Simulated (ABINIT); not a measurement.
**Optical-spectrum calculation, with input and output: ScIr3 (part 1 of 2)**

System: ScIr3 (Pm-3m, 4 atoms in the cell).
Method: Kohn-Sham DFT of a periodic cell, LDA, HGH LDA, no spin polarisation (ABINIT 10.8.3).

The structure derives from a Materials Project entry.

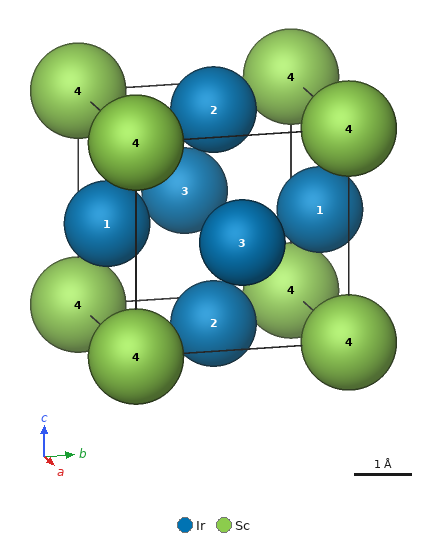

The structure (spheres-only view of the cell of the calculation, seen slightly off an axis; atoms are numbered from 1 in the order of the input). An atom can appear more than once, as a periodic image.

## The input
```
# Datasets
ndtset 3

# Pseudopotentials
pp_dirpath "./"
pseudos "Ir.hgh, Sc.hgh"

# Structure
acell 3*1.0
rprim
     7.4222213638     0.0000000000     0.0000000000
     0.0000000000     7.4222213638     0.0000000000
     0.0000000000     0.0000000000     7.4222213638
ntypat 2
znucl 77 21
natom 4
typat 1 1 1 2
xred
            1/2            0.0            1/2
            1/2            1/2            0.0
            0.0            1/2            1/2
            0.0            0.0            0.0

# Plane-wave basis
ecut 27.0

# k points
ngkpt 8 8 8
nshiftk 1
shiftk 0.5 0.5 0.5
istwfk *1

# Exchange and correlation
ixc 7

# Bands and occupations
occopt 3
tsmear 0.2 eV

# SCF cycle
nstep 80
diemac 50.0
nline 6

# Output
iomode 3
prteig 0
prtebands 0

# Dataset 1: ground state
nband1 19
tolvrs1 1.0e-12
prtden1 1
prtwf1 0
kptopt1 1

# Dataset 2: empty bands at fixed density
iscf2 -3
getden2 1
nband2 25
nbdbuf2 4
tolwfr2 1.0e-12
nstep2 120
prtden2 0
kptopt2 1

# Dataset 3: wave functions and velocity matrix elements in the full zone
optdriver3 8
wfk_task3 "wfk_optics_fullbz"
getwfk3 2
nband3 21
kptopt3 1
prtevk3 1
inclvkb3 2
```

## File optic.abi
```
&FILES
 ddkfile_1 = 'runo_DS3_1_EVK.nc',
 ddkfile_2 = 'runo_DS3_2_EVK.nc',
 ddkfile_3 = 'runo_DS3_3_EVK.nc',
 wfkfile = 'runo_DS3_WFK.nc'
/
&PARAMETERS
 broadening = 0.003675,
 domega = 0.002,
 maxomega = 0.8,
 scissor = 0.000000,
 tolerance = 0.002
/
&COMPUTATIONS
 num_lin_comp = 1,
 lin_comp = 11,
 num_nonlin_comp = 0
/
```

Hardware: 1 thread of Arm Neoverse V2, 24 GiB of memory available, shared host.

Launch command:
```bash
abinit run.abi > log 2>&1
optic optic.abi > optic.log 2>&1
```

## What the program printed
```
.Version 10.8.3 of ABINIT
 DATASET    1 : space group Pm -3 m (#221); Bravais cP (primitive cubic)
================================================================================
 Values of the parameters that define the memory need for DATASET  1.
     intxc =       0    ionmov =       0      iscf =       7    lmnmax =       6
     lnmax =       6     mgfft =      36  mpssoang =       3    mqgrid =    3001
     natom =       4  nloc_mem =       1    nspden =       1   nspinor =       1
    nsppol =       1      nsym =      48    n1xccc =       0    ntypat =       2
    occopt =       3   xclevel =       1
       mpw =        2751          nfft =       46656          nkpt =          20
================================================================================
================================================================================

 DATASET    2 : space group Pm -3 m (#221); Bravais cP (primitive cubic)
================================================================================
 Values of the parameters that define the memory need for DATASET  2.
     intxc =       0    ionmov =       0      iscf =      -3    lmnmax =       6
     lnmax =       6     mgfft =      36  mpssoang =       3    mqgrid =    3001
     natom =       4  nloc_mem =       1    nspden =       1   nspinor =       1
    nsppol =       1      nsym =      48    n1xccc =       0    ntypat =       2
    occopt =       3   xclevel =       1
       mpw =        2751          nfft =       46656          nkpt =          20
================================================================================
================================================================================

 DATASET    3 : space group Pm -3 m (#221); Bravais cP (primitive cubic)
================================================================================
 Values of the parameters that define the memory need for DATASET  3.
     intxc =       0    ionmov =       0      iscf =       7    lmnmax =       6
     lnmax =       6     mgfft =      36  mpssoang =       3    mqgrid =    3001
     natom =       4  nloc_mem =       1    nspden =       1   nspinor =       1
    nsppol =       1      nsym =      48    n1xccc =       0    ntypat =       2
    occopt =       3   xclevel =       1
       mpw =        2751          nfft =       46656          nkpt =          20
================================================================================
================================================================================

--------------------------------------------------------------------------------
------------- Echo of variables that govern the present computation ------------
--------------------------------------------------------------------------------
 -outvars: echo values of preprocessed input variables --------
            acell      1.0000000000E+00  1.0000000000E+00  1.0000000000E+00 Bohr
              amu      1.92220000E+02  4.49559100E+01
           diemac      5.00000000E+01
             ecut      2.70000000E+01 Hartree
           getden1          0
           getden2          1
           getden3          0
           getwfk1          0
           getwfk2          0
           getwfk3          2
             iscf1          7
             iscf2         -3
             iscf3          7
              ixc           7
           jdtset        1    2    3
         kptrlatt        8    0    0      0    8    0      0    0    8
          kptrlen      5.93777709E+01
            natom           4
            nband1         19
            nband2         25
            nband3         21
           nbdbuf1          0
           nbdbuf2          4
           nbdbuf3          0
           ndtset           3
            ngfft          36      36      36
             nkpt          20
            nline           6
            nstep1         80
            nstep2        120
            nstep3         80
             nsym          48
           ntypat           2
           occopt           3
        optdriver1          0
        optdriver2          0
        optdriver3          8
           prtden1          1
           prtden2          0
           prtden3          1
        prtebands           0
           prteig           0
           prtevk1          0
           prtevk2          0
           prtevk3          1
            prtwf1          0
            prtwf2          1
            prtwf3          1
            rprim      7.4222213638E+00  0.0000000000E+00  0.0000000000E+00
                       0.0000000000E+00  7.4222213638E+00  0.0000000000E+00
                       0.0000000000E+00  0.0000000000E+00  7.4222213638E+00
           shiftk      5.00000000E-01  5.00000000E-01  5.00000000E-01
          spgroup         221
           tolvrs1     1.00000000E-12
           tolvrs2     0.00000000E+00
           tolvrs3     0.00000000E+00
           tolwfr1     0.00000000E+00
           tolwfr2     1.00000000E-12
           tolwfr3     0.00000000E+00
           tsmear      7.34986444E-03 Hartree
            typat      1  1  1  2
         wfk_task1          0
         wfk_task2          0
         wfk_task3          7
           xangst      1.9638351987E+00  0.0000000000E+00  1.9638351987E+00
                       1.9638351987E+00  1.9638351987E+00  0.0000000000E+00
                       0.0000000000E+00  1.9638351987E+00  1.9638351987E+00
                       0.0000000000E+00  0.0000000000E+00  0.0000000000E+00
            xcart      3.7111106819E+00  0.0000000000E+00  3.7111106819E+00
                       3.7111106819E+00  3.7111106819E+00  0.0000000000E+00
                       0.0000000000E+00  3.7111106819E+00  3.7111106819E+00
                       0.0000000000E+00  0.0000000000E+00  0.0000000000E+00
             xred      5.0000000000E-01  0.0000000000E+00  5.0000000000E-01
                       5.0000000000E-01  5.0000000000E-01  0.0000000000E+00
                       0.0000000000E+00  5.0000000000E-01  5.0000000000E-01
                       0.0000000000E+00  0.0000000000E+00  0.0000000000E+00
            znucl       77.00000   21.00000

================================================================================

 chkinp: Checking input parameters for consistency, jdtset=   1.

 chkinp: Checking input parameters for consistency, jdtset=   2.

 chkinp: Checking input parameters for consistency, jdtset=   3.

================================================================================
== DATASET  1 ==================================================================

--- !DatasetInfo
iteration_state: {dtset: 1, }
dimensions: {natom: 4, nkpt: 20, mband: 19, nsppol: 1, nspinor: 1, nspden: 1, mpw: 2751, }
cutoff_energies: {ecut:  27.0, pawecutdg:  -1.0, }
electrons: {nelect:   3.00000000E+01, charge:   0.00000000E+00, occopt:   3.00000000E+00, tsmear:   7.34986444E-03, }
meta: {optdriver: 0, ionmov: 0, optcell: 0, iscf: 7, paral_kgb: 0, }
...

 Exchange-correlation functional for the present dataset will be:
  LDA: Perdew-Wang 92 LSD fit to Ceperley-Alder data - ixc=7
  J.P.Perdew and Y.Wang, PRB 45, 13244 (1992)

 Real(R)+Recip(G) space primitive vectors, cartesian coordinates (Bohr,Bohr^-1):
 R(1)=  7.4222214  0.0000000  0.0000000  G(1)=  0.1347306  0.0000000  0.0000000
 R(2)=  0.0000000  7.4222214  0.0000000  G(2)=  0.0000000  0.1347306  0.0000000
 R(3)=  0.0000000  0.0000000  7.4222214  G(3)=  0.0000000  0.0000000  0.1347306
 Unit cell volume ucvol=  4.0888550E+02 bohr^3
 Angles (23,13,12)=  9.00000000E+01  9.00000000E+01  9.00000000E+01 degrees

 getcut: wavevector=  0.0000  0.0000  0.0000  ngfft=  36  36  36
         ecut(hartree)=     27.000   => boxcut(ratio)=   2.07358

--- Pseudopotential description ------------------------------------------------
- pspini: atom type   1  psp file is ./Ir.hgh
  77.00000   9.00000     10605                znucl, zion, pspdat
    3    1    2    0      2001   0.00000      pspcod,pspxc,lmax,lloc,mmax,r2well

 pspatm : COMMENT -
  the projectors are not normalized,
  so that the KB energies are not consistent with
  definition in PRB44, 8503 (1991).
  However, this does not influence the results obtained hereafter.

- pspini: atom type   2  psp file is ./Sc.hgh
  21.00000   3.00000     10605                znucl, zion, pspdat
    3    1    2    0      2001   0.00000      pspcod,pspxc,lmax,lloc,mmax,r2well

 pspatm : COMMENT -
  the projectors are not normalized,
  so that the KB energies are not consistent with
  definition in PRB44, 8503 (1991).
  However, this does not influence the results obtained hereafter.

   6.41125961E+03                                ecore*ucvol(ha*bohr**3)
--------------------------------------------------------------------------------

================================================================================

--- !BeginCycle
iteration_state: {dtset: 1, }
solver: {iscf: 7, nstep: 80, nline: 6, wfoptalg: 0, }
tolerances: {tolvrs: 1.00E-12, }
...

     iter   Etot(hartree)      deltaE(h)  residm     vres2
 ETOT  1  -61.818620013860    -6.182E+01 5.836E-02 2.451E+03
 ETOT  2  -60.011336918972     1.807E+00 3.292E-02 9.183E+03
 ETOT  3  -62.852180371586    -2.841E+00 2.535E-02 1.580E+02
 ETOT  4  -62.862530807024    -1.035E-02 1.852E-02 1.229E+02
 ETOT  5  -62.893495919722    -3.097E-02 1.770E-03 2.045E+00
 ETOT  6  -62.894117061402    -6.211E-04 1.074E-03 3.004E-01
 ETOT  7  -62.894195263409    -7.820E-05 2.903E-04 8.559E-02
 ETOT  8  -62.894215791526    -2.053E-05 2.689E-04 3.073E-02
 ETOT  9  -62.894224179522    -8.388E-06 1.638E-04 3.088E-03
 ETOT 10  -62.894225068403    -8.889E-07 1.746E-04 8.852E-05
 ETOT 11  -62.894225100290    -3.189E-08 1.234E-04 3.160E-07
 ETOT 12  -62.894225100658    -3.683E-10 1.544E-04 4.484E-09
 ETOT 13  -62.894225100705    -4.702E-11 8.871E-05 1.730E-10
 ETOT 14  -62.894225100738    -3.277E-11 2.836E-04 4.403E-11
 ETOT 15  -62.894225100760    -2.226E-11 8.482E-05 1.288E-11
 ETOT 16  -62.894225100784    -2.390E-11 1.233E-04 7.398E-13

 At SCF step   16       vres2   =  7.40E-13 < tolvrs=  1.00E-12 =>converged.

 Cartesian components of stress tensor (hartree/bohr^3)
  sigma(1 1)=  2.51557084E-04  sigma(3 2)=  0.00000000E+00
  sigma(2 2)=  2.51557084E-04  sigma(3 1)=  0.00000000E+00
  sigma(3 3)=  2.51557084E-04  sigma(2 1)=  0.00000000E+00
```

Timing: the ABINIT run behind this (4 atoms in its input) took 2.3 min of wall time on one thread of Arm Neoverse V2. The machine was shared with other jobs, which can slow a run.
